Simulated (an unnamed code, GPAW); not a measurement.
# Polarisability and absorbance of two-dimensional PbO2 (model structure), part 2 of 2

Wanted: the polarisability per area and the absorbance of a PbO2 (model structure) sheet. The structure is a model built here, which may or may not match a known phase. The cell is first relaxed with the unnamed code.

GPAW 26.7.0; DFT, PBE, plane-wave PAW (GPAW data sets), scalar-relativistic, RPA, optical limit.

So far: The structure; Relaxation.

## 3. Ground state

The self-consistent density comes first; it also tells whether there is a gap, which decides the occupations and the need for a Drude term.

This step: DFT, PBE, plane-wave PAW (GPAW data sets), scalar-relativistic, ground state (GPAW 26.7.0).

The cell differs from the one that the last finished run ended in (c 27.956 → 18.031 Å).

gs.py

```python
from ase import Atoms
from ase.dft.bandgap import bandgap
from gpaw import GPAW, PW, FermiDirac

atoms = Atoms(['Pb', 'O', 'O'],
              cell=[[3.413266840195, -0.000000003001, 0.000000000000],
                    [1.706633422697, 2.955975792004, 0.000000000000],
                    [0.000000000000, 0.000000000000, 18.030746670000]],
              scaled_positions=[[0.333333333333, 0.333333333333, 0.500000000000],
                                [0.000000000000, 1.000000000000, 0.441104703700],
                                [0.666666666667, 0.666666666667, 0.558895296300]],
              pbc=[True, True, False])
atoms.calc = GPAW(mode=PW(450), xc='PBE', kpts={'size': (8, 8, 1), 'gamma': True},
                  occupations=FermiDirac(0.05), maxiter=150, txt='gs.txt')
print('energy (eV)', atoms.get_potential_energy())
print('Fermi level (eV)', atoms.calc.get_fermi_level())
print('valence electrons', atoms.calc.get_number_of_electrons())
print('gap (eV)', bandgap(atoms.calc, output=None)[0])
print('direct gap (eV)', bandgap(atoms.calc, direct=True, output=None)[0])
atoms.calc.write('gs.gpw')
```

Started as:

```console
$ OMP_NUM_THREADS=1 python gs.py
```

Numbers of over 12 decimals in the logs are rounded to 6 here.

The program printed:

```text
__  _  _
 | _ |_)|_||  |
 |__||  | ||/\| - 26.7.0

Versions:
  Python: 3.12.14
  ASE:    3.29.0
  Numpy:  2.5.5
  Scipy:  1.18.1
  Libxc:  7.0.0

Input parameters:
  mode=PW(ecut=450.000000),
  kpts=MonkhorstPack(size=(8, 8, 1), gamma=True),
  maxiter=150,
  occupations=Occupations(name='fermi-dirac', width=0.05, fixmagmom=False),
  xc=XC(name='PBE')

Diagonalizing LCAO Hamiltonian
Converting LCAO to pw mode

            O

       PbO

Atoms  # Å, Bohr magnetons
|   | symbol |        x |        y |         z |    initial magnetic moments |
| 0 |     Pb | 1.706633 | 0.985325 |  9.015373 | ( 0.0000,  0.0000,  0.0000) |
| 1 |      O | 1.706633 | 2.955976 |  7.953447 | ( 0.0000,  0.0000,  0.0000) |
| 2 |      O | 3.413267 | 1.970651 | 10.077300 | ( 0.0000,  0.0000,  0.0000) |

Unit cell  # Å
| periodic |        x |         y |         z |   lengths |    angles |
|      yes | 3.413267 | -0.000000 |  0.000000 |  3.413267 | 90.000000 |
|      yes | 1.706633 |  2.955976 |  0.000000 |  3.413267 | 90.000000 |
|       no | 0.000000 |  0.000000 | 18.030747 | 18.030747 | 60.000000 |

Number of symmetries: 6
Symmetry operations  # r_c * U_cc + t_c -> r_c
|   | kind |            matrix            |
| 0 |  E   |  1, 0, 0,  0, 1, 0,  0, 0, 1 |
| 1 |  σ   |  1,-1, 0,  0,-1, 0,  0, 0, 1 |
| 2 |  σ   |  0, 1, 0,  1, 0, 0,  0, 0, 1 |
| 3 |  C3  |  0,-1, 0,  1,-1, 0,  0, 0, 1 |
| 4 |  C3  | -1, 1, 0, -1, 0, 0,  0, 0, 1 |
| 5 |  σ   | -1, 0, 0, -1, 1, 0,  0, 0, 1 |

BZ-sampling:
  Number of BZ points: 64
  Number of IBZ points: 10

  Monkhorst-Pack size: [8, 8, 1]
  Monkhorst-Pack shift: [0.0625, 0.0625, 0.0]

K-points  # in reciprocal-cell coordinates
|   |                                coordinates |     weight |
| 0 | (  0.00000000,   0.00000000,   0.00000000) | 0.01562500 |
| 1 | (  0.12500000,   0.12500000,   0.00000000) | 0.09375000 |
| 2 | (  0.25000000,   0.12500000,   0.00000000) | 0.09375000 |
| 3 | (  0.25000000,   0.25000000,   0.00000000) | 0.09375000 |
| 4 | (  0.37500000,  -0.25000000,   0.00000000) | 0.09375000 |
| 5 | (  0.37500000,   0.25000000,   0.00000000) | 0.18750000 |
| 6 | (  0.37500000,   0.37500000,   0.00000000) | 0.09375000 |
| 7 | (  0.50000000,   0.25000000,   0.00000000) | 0.09375000 |
| 8 | (  0.50000000,   0.37500000,   0.00000000) | 0.18750000 |
| 9 | (  0.50000000,   0.50000000,   0.00000000) | 0.04687500 |

Plane wave coefficients: 3972
Cutoff: 450.000000 eV

Spin-components: 1 (collinear spins)
Bands:           17
Projectors:      16
Spin-degeneracy: 2
Datatype:        complex128

Parallelization:
  kpt:    1
  domain: 1
  band:   1

Density:
  Valence electrons: 26.0
  Components: 1
  Grid points: [18 18 90]
  Charge: 0.0  # |e|

Potential:
  Grid points: [18 18 90]

species:
  Pb:
    name:    Lead
    id:
    Z:       82.0
    valence: 14
    core:    68
    charge:  0.0  # [|e|]
    compensation charges:
      type: gauss
      rc: 0.38  # [Å]
      lmax: 2
    cutoffs:
      filter: 2.36  # [Å]
      core: 2.43  # [Å]
    projectors
    | kind |    occ | energy [eV] | rcut [Å] |
    |   6s |  2.000 |     -11.969 |    1.259 |
    |   6p |  2.000 |      -3.506 |    1.275 |
    |   5d | 10.000 |     -21.211 |    1.217 |
    |    s |        |      15.243 |    1.259 |
    |    p |        |      23.705 |    1.275 |
    |    d |        |       6.001 |    1.217 |

    Using partial waves for Pb as LCAO basis

  O:
    name:    Oxygen
    id:
    Z:       8.0
    valence: 6
    core:    2
    charge:  0.0  # [|e|]
    compensation charges:
      type: gauss
      rc: 0.21  # [Å]
      lmax: 2
    cutoffs:
      filter: 1.17  # [Å]
      core: 0.83  # [Å]
    projectors
    | kind |    occ | energy [eV] | rcut [Å] |
    |   2s |  2.000 |     -23.961 |    0.688 |
    |   2p |  4.000 |      -9.029 |    0.598 |
    |    s |        |       3.251 |    0.688 |
    |    p |        |      18.182 |    0.598 |
    |    d |        |       0.000 |    0.619 |

    Using partial waves for O as LCAO basis

Reference energy: -571356.167966  # eV

eigensolver:
  PPCG
  Converge bands: occupied
  niter=2

density mixing:
  MSR1-Mixer
  Pratt-step length: 0.05
  Maximum mixing coefficient: 0.75
  Old densities: 10
  SVD Regularization: 0.005
  Good broyden scale: 1.0
  Trust region scale: 1.0
  Backstep threshold: 4.0
  History deletion threshold: 6.0
  Fourier metric: weight=20.0, sigma=0.015

occupation numbers:
  Fermi-Dirac:
    width: 0.0500  # eV

poisson solver:
  ecut: 3600.000000  # eV

xc functional:
  name: PBE with 2 nearest neighbor stencil

convergence criteria:
- Maximum [total energy] change in last 3 cyles: 0.0005 eV / valence electron
- Maximum integral of absolute [dens]ity change: 0.0001 electrons / valence electron
- Maximum integral of absolute [eigenst]ate change: 4e-08 eV^2 / valence electron
maximum number of iterations: 150

SCF iterations
|iter     |      energy | eigst |  dens |
|iter:   1||  -16.836773 | +0.24 |       |
|iter:   2||  -16.200818 | -1.22 | -0.90 |
|iter:   3||  -14.637389 | -0.58 | -0.96 |
|iter:   4||  -14.620695 | -2.52 | -1.46 |
|iter:   5||  -14.620769 | -3.04 | -1.76 |
|iter:   6||  -14.621177c| -4.35 | -2.79 |
|iter:   7||  -14.621258c| -5.20 | -3.18 |
|iter:   8||  -14.621259c| -6.36 | -4.08c|
|iter:   9||  -14.621259c| -7.36 | -4.57c|
|iter:  10||  -14.621259c| -7.57c| -5.23c|

Converged in 10 steps
Energy contributions relative to reference atoms: (reference = -571356.167966)

Energy contributions:
  Kinetic:          20.170239
  Coulomb:         -16.729115
  Zero:             -0.278414
  External:          0.000000
  Xc:              -17.783969
  Entropy:          -0.000001
  Spinorbit:         0.000000
  ----------------------------
  Free energy:     -14.621259
  Extrapolated:    -14.621259

dipole moment: (-17.738221, -10.241167, 0.000018)  # |e|*Ang

Fermi level: -4.367
Eigenvalues  # (at kpt = [0.000, 0.000, 0.000])
| band index |      eig [eV] | occ [0-2] |
|          0 |       -22.822 |     2.000 |
|        ... |               |           |
|          5 |       -19.945 |     2.000 |
|          6 |       -19.945 |     2.000 |
|          7 |        -9.615 |     2.000 |
|          8 |        -6.251 |     2.000 |
|          9 |        -6.251 |     2.000 |
|         10 |        -5.624 |     2.000 |
|         11 |        -5.425 |     2.000 |
|         12 |        -5.425 |     2.000 |
|         13 |        -3.808 |     0.000 |
|         14 |         0.026 |     0.000 |
|         15 |         2.832 |     0.000 |
|         16 |         4.581 |     0.000 |

Gap: 1.281 eV
Transition (v -> c):
  (s=0, k=7, n=12, [0.50, 0.25, 0.00]) -> (s=0, k=0, n=13, [0.00, 0.00, 0.00])
Direct/indirect transitions are different
Direct gap: 1.617 eV
Transition at: (s=0, k=0, n=12, [0.00, 0.00, 0.00])
vacuum-level: 3.000  # V

--- standard output ---
energy (eV) -14.621259
Fermi level (eV) -4.366525
valence electrons 26.0
gap (eV) 1.280649
direct gap (eV) 1.617351
```

Read-outs, printed or worked out from the files:

* energy: -14.62 eV
* Fermi energy: -4.367 eV
* gap on the k-mesh: 1.281 eV
* direct gap on the mesh: 1.617 eV
* electrons: 26

There is a gap, 1.28 eV on this mesh (points off the mesh can give less), so no carriers' term is needed.

## 4. Bands for the response

At the fixed density, many empty bands are solved on the mesh of the response, since the spectrum sums over them.

This step: DFT, PBE, plane-wave PAW (GPAW data sets), scalar-relativistic, bands at fixed density (GPAW 26.7.0).

nscf.py

```python
from ase.dft.bandgap import bandgap
from gpaw import GPAW, FermiDirac

calc = GPAW('gs.gpw').fixed_density(kpts={'size': (24, 24, 1), 'gamma': True}, nbands=53, convergence={'bands': 47},
                                    occupations=FermiDirac(0.001), txt='nscf.txt')
print('gap (eV)', bandgap(calc, output=None)[0])
print('direct gap (eV)', bandgap(calc, direct=True, output=None)[0])
print('top band over the Fermi level (eV)', min(calc.get_eigenvalues(kpt=k)[46] for k in range(len(calc.get_ibz_k_points()))) - calc.get_fermi_level())
calc.write('full.gpw', mode='all')
```

Started as:

```console
$ OMP_NUM_THREADS=1 python nscf.py
```

The program printed:

```text
Diagonalizing LCAO Hamiltonian
Converting LCAO to pw mode
convergence criteria:
- Maximum integral of absolute [eigenst]ate change: 4e-08 eV^2 / valence electron
maximum number of iterations: 150

SCF iterations
|iter     |      energy | eigst |  dens |
|iter:   1||             | +3.49 |       |
|iter:   2||             | +2.12 |       |
|iter:   3||             | +1.25 |       |
|iter:   4||             | +0.18 |       |
|iter:   5||             | -0.67 |       |
|iter:   6||             | -1.54 |       |
|iter:   7||             | -2.21 |       |
|iter:   8||             | -2.91 |       |
|iter:   9||             | -3.46 |       |
|iter:  10||             | -4.12 |       |
|iter:  11||             | -4.69 |       |
|iter:  12||             | -5.35 |       |
|iter:  13||             | -5.89 |       |
|iter:  14||             | -6.49 |       |
|iter:  15||             | -6.92 |       |
|iter:  16||             | -7.39 |       |
|iter:  17||             | -7.77c|       |
SCF steps: 17
  __  _  _
 | _ |_)|_||  |
 |__||  | ||/\| - 26.7.0

Versions:
  Python: 3.12.14
  ASE:    3.29.0
  Numpy:  2.5.5
  Scipy:  1.18.1
  Libxc:  7.0.0

Input parameters:
  mode=PW(ecut=450.000000),
  convergence={'bands': 47},
  gpts=array([18, 18, 90]),
  kpts=MonkhorstPack(size=(24, 24, 1), gamma=True),
  maxiter=150,
  nbands=53,
  occupations=Occupations(name='fermi-dirac', width=0.001, fixmagmom=False),
  parallel={},
  xc=XC(name='PBE')

--- standard output ---
gap (eV) 1.275421
direct gap (eV) 1.617351
top band over the Fermi level (eV) 21.857958
```

Numbers from this step:

```
gap on the k-mesh : 1.275 eV
```

## 5. Dielectric function, RPA

Transitions between filled and empty bands, summed over the zone, give the optical response, so mesh, band count and broadening shape it.

The induced potential is part of this response.

This step: DFT, PBE, plane-wave PAW (GPAW data sets), scalar-relativistic, RPA, optical limit (GPAW 26.7.0).

df.py

```python
from gpaw.response.df import DielectricFunction

df = DielectricFunction('full.gpw', frequencies={'type': 'nonlinear', 'domega0': 0.03, 'omega2': 8},
                        ecut=50,
                        eta=0.2,
                        nbands=47,
                        truncation='2D',
                        txt='df.txt')
for direction in ['x', 'z']:
    df.get_polarizability(xc='RPA', direction=direction, filename=f'df_{direction}.csv')
```

Started as:

```console
$ OMP_NUM_THREADS=1 python df.py
```

The program printed:

```text
Using integrator: PointIntegrator
NonLinearFrequencyDescriptor(from 0.000 to 43.235 eV, 446 points)
Nonperiodic BCs:  [False False  True]
Using integrator: PointIntegrator
NonLinearFrequencyDescriptor(from 0.000 to 43.235 eV, 446 points)
Nonperiodic BCs:  [False False  True]

Calculating chi0 body with:
    Ground state adapter containing:
    Number of spins: 1
    Number of kpoints: 576
    Number of irreducible kpoints: 61
    Number of completely occupied states: 13
    Number of partially occupied states: 13

    Linear response parametrization:
    q_c: [0.0, 0.0, 0.0]
    Number of frequency points: 446
    Planewave cutoff: 50.0
    Number of bands: 47
    Number of planewaves: 123
    Broadening (eta): 0.2

Integrating chi0 body.

Symmetries of q_c:
    Direct symmetries (Uq -> q): 6
    Indirect symmetries (TUq -> q): 6
In total 12 allowed symmetries.

61 groups of equivalent kpoints. 89.409722% reduction.

Integral kind: spectral function

Calculating chi0 optical extensions with:
    Ground state adapter containing:
    Number of spins: 1
    Number of kpoints: 576
    Number of irreducible kpoints: 61
    Number of completely occupied states: 13
    Number of partially occupied states: 13

    Linear response parametrization:
    Number of frequency points: 446
    Planewave cutoff: 50.0
    Number of bands: 47
    Number of planewaves: 123
    Broadening (eta): 0.2
Integrating chi0 head and wings.

Symmetries of q_c:
    Direct symmetries (Uq -> q): 6
    Indirect symmetries (TUq -> q): 6
In total 12 allowed symmetries.

61 groups of equivalent kpoints. 89.409722% reduction.

Integral kind: spectral function wings
```

Read-outs, printed or worked out from the files:

- static polarisability along x: 2.013 Å
- strongest absorbance peak: 6.850 eV
- peak absorbance: 15.23 %

Some rows of df_x.csv (energy; Re and Im without local fields; Re and Im with them):

```text
0.000000, 2.097979, 0.000000, 2.012568, 0.000000
0.555532, 2.137100, 0.029820, 2.050091, 0.028610
1.143969, 2.286202, 0.081824, 2.193207, 0.078603
1.768324, 2.646333, 0.311596, 2.538704, 0.300285
2.431988, 3.086593, 1.342038, 2.967148, 1.286600
3.138794, 1.778904, 1.950618, 1.684422, 1.909388
3.893091, 1.449566, 1.477812, 1.330064, 1.393127
4.699832, 1.512040, 1.504720, 1.410389, 1.383562
5.564682, 1.896695, 2.525878, 1.853425, 2.229909
6.494155, 0.814611, 2.950512, 1.009169, 2.767285
7.495775, -1.441758, 1.344853, -1.469421, 1.392225
8.578281, -0.577170, 0.675120, -0.597376, 0.664315
9.751884, -0.016311, 0.670049, -0.042495, 0.617774
11.028587, -0.034984, 1.025711, 0.003840, 0.945513
12.422601, -0.379380, 0.621561, -0.394950, 0.610399
13.950874, -0.375383, 0.680809, -0.324017, 0.624951
15.633783, -0.429136, 0.370094, -0.395237, 0.365897
17.496047, -0.238704, 0.340792, -0.194065, 0.327629
19.567954, -0.265982, 0.261253, -0.236588, 0.258041
```

The absorbance of the free sheet, E ∥ x has structure finer than the step of the table below, so its rows give means over 2 eV, whole bins alone (the curve runs from 0 to 21.8 eV). Peaks (eV: height): 6.9: 15.2, 11.3: 7.20.

Values under the direct gap are tails of Lorentzian lines. Table of absorbance of the free sheet, E ∥ x by photon energy; means over each step:

| photon energy (eV) | absorbance of the free sheet, E ∥ x (%) |
| --- | --- |
| 2 | 1.18 |
| 4 | 3.63 |
| 6 | 9.08 |
| 8 | 5.42 |
| 10 | 4.17 |
| 12 | 5.55 |
| 14 | 4.84 |
| 16 | 3.33 |
| 18 | 3.55 |
| 20 | 3.25 |

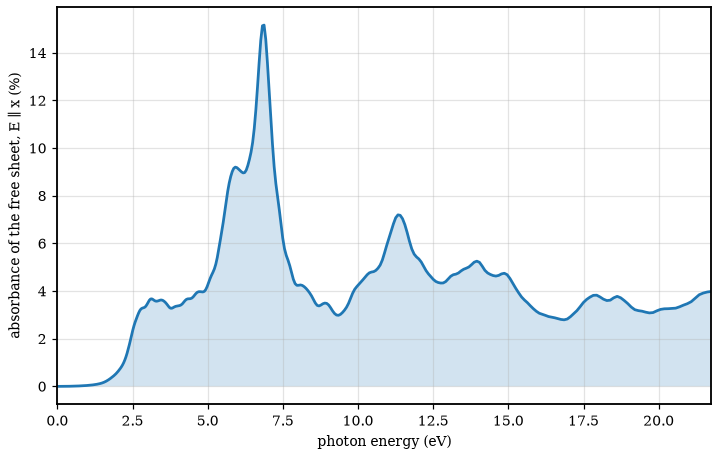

Absorbance of the free sheet, E ∥ x against photon energy.

The Im polarisability per area has structure finer than the step of the table below, so its rows give means over 2 eV, whole bins alone (the curve runs from 0 to 21.8 eV). Peaks (eV: height): E ∥ x 3.1: 1.93, 6.8: 4.14, 11.3: 1.08; E ∥ z 16.7: 0.321, 18.3: 0.328.

Values under the direct gap are tails of Lorentzian lines. Im polarisability per area against photon energy; means over each step:

| photon energy (eV) | E ∥ x (Å) | E ∥ z (Å) |
| --- | --- | --- |
| 2 | 0.767 | 0.0110 |
| 4 | 1.51 | 0.0176 |
| 6 | 2.59 | 0.0174 |
| 8 | 1.19 | 0.0762 |
| 10 | 0.678 | 0.0841 |
| 12 | 0.780 | 0.0991 |
| 14 | 0.572 | 0.104 |
| 16 | 0.341 | 0.237 |
| 18 | 0.322 | 0.278 |
| 20 | 0.264 | 0.299 |

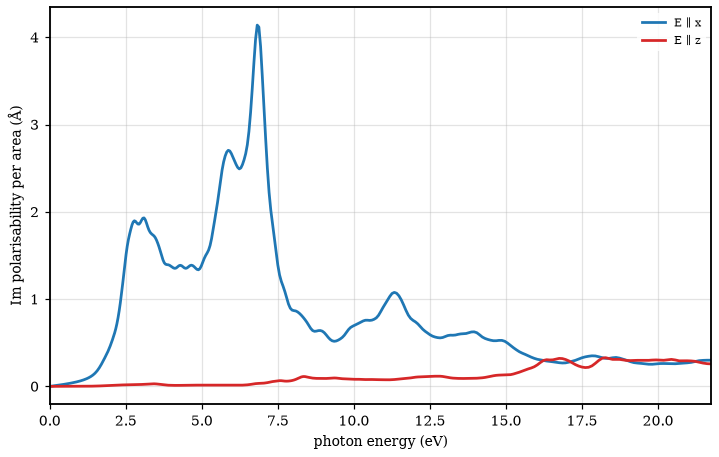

Im polarisability per area against photon energy.

The Re polarisability per area by photon energy:

| photon energy (eV) | E ∥ x (Å) | E ∥ z (Å) |
| --- | --- | --- |
| 0 | 2.01 | 0.238 |
| 2 | 2.69 | 0.248 |
| 4 | 1.34 | 0.234 |
| 6 | 0.975 | 0.263 |
| 8 | -0.853 | 0.301 |
| 10 | -0.0379 | 0.248 |
| 12 | -0.425 | 0.282 |
| 14 | -0.338 | 0.299 |
| 16 | -0.354 | 0.387 |
| 18 | -0.238 | 0.308 |
| 20 | -0.211 | 0.189 |

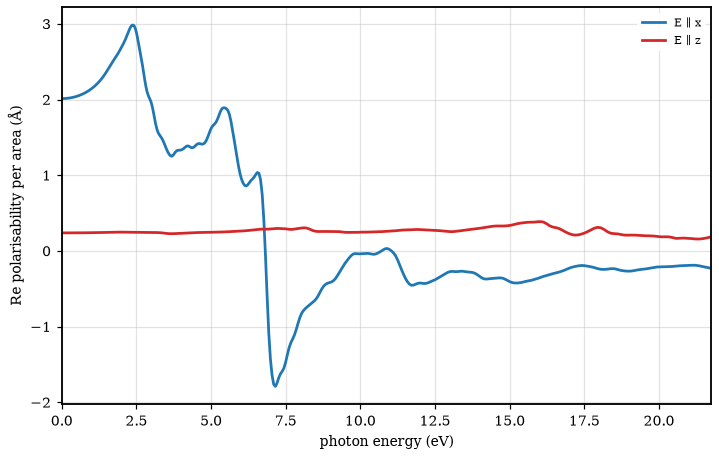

Re polarisability per area against photon energy.

## 6. What came out

| Item | Value |
| --- | --- |
| static polarisability along x | 2.01 Å |
| strongest absorbance peak | 6.85 eV |
| peak absorbance | 15.2 % |

At this level (PBE, RPA) the PbO2 sheet has a static in-plane polarisability of 2.01 Å and absorbs 1.1 % of green light at normal incidence. In the base run the highest peak of the absorbance is 15.2 % of normally incident light, at 6.85 eV (E ∥ x, up to 22 eV). On the mesh the gap is 1.28 eV and the least direct gap 1.62 eV, so on this mesh the band edges lie at different points. Excitons and phonon-assisted transitions are missing; PBE gaps are as a rule too small, which pulls the onset down and the polarisability up, while the missing spin-orbit coupling works the other way with such heavy atoms. Spin-orbit coupling is left out although heavy atoms are present. The sum runs over mesh points, so small or evenly spaced maxima can still be ripples of the mesh. The curves end at 22 eV, about where the summed bands run out. GPAW gives the polarisability directly, with the Coulomb interaction cut off across the sheet. In this version of GPAW the matrix elements of the optical limit are incomplete, which can lower ε − 1 by up to a tenth where first-row anions or d states rule, and shift it by more in d metals.

[Machine, clock and banner lines and Python warnings are left out of the logs.]

[Logs are printed without paths, hosts, clocks, repeated set-up lines and the standing remarks that a program may print on its own settings, such as how far it seeks lower states.]

[Hosts, paths, dates, database ids (printed as entryN), source tags and the programs' standing remarks are cut or masked in the printed files.]
